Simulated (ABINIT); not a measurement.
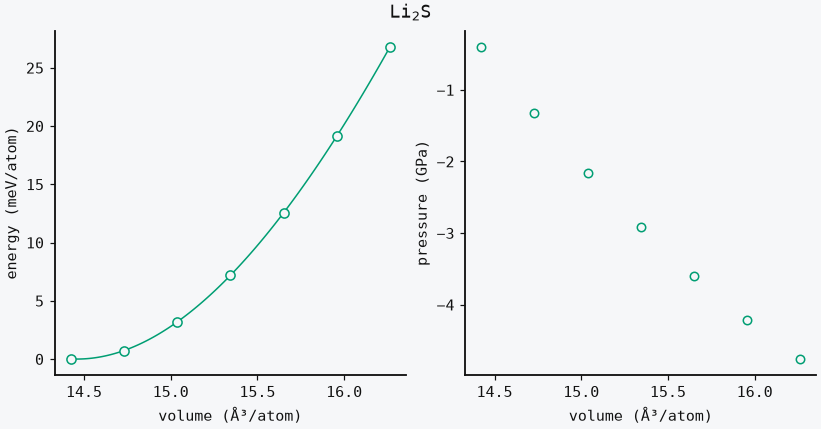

The picture above shows the energy and pressure against volume for Li₂S, space group Fm-3m (No. 225).

Structure:
```yaml
crystal:
  lattice:
    - [0.00000, 2.84450, 2.84450]
    - [2.84450, 0.00000, 2.84450]
    - [2.84450, 2.84450, 0.00000]
  atoms:
    - { symbol: S, position: [0.00000, 0.00000, 0.00000] }
    - { symbol: Li, position: [0.75000, 0.75000, 0.75000] }
    - { symbol: Li, position: [0.25000, 0.25000, 0.25000] }
```

How it was computed, with ABINIT 10.8.3: plane-wave DFT, no spin polarisation; energies at scaled volumes of the given cell, shape and fractions fixed, counted from the fit's minimum, third-order Birch-Murnaghan fit. Level: LDA.

```csv
setting,value
k mesh,8×8×8
occupations,Fermi–Dirac
smearing width,0.05 eV
potentials,JTH PAW LDA v2.0
wave cutoff,544.2 eV
program settings,ecut fine grid 1088.46 eV
```

What equilibrium volume and bulk modulus follow from the curve?

Answer. A third-order Birch–Murnaghan fit gives V0 = 14.46 Å³/atom, B0 = 47.5 GPa and B′ = 4.6.

What does the pressure do across the range?

Answer. It falls from −0.40 GPa at volume 14.42 Å³/atom to −4.76 GPa at 16.26 Å³/atom.

Note: the fit and the printed pressures don't fully agree, or the minimum lies near the end of the range; pressures at fixed basis lie under the slope of the energies.

Cost: the LDA equation of state behind this (3 atoms in its input) took 57 s (wall time) on one thread of Arm Neoverse V1. Launch command: `abinit run.abi > log 2>&1`. The host was shared with other jobs, which can slow a run.
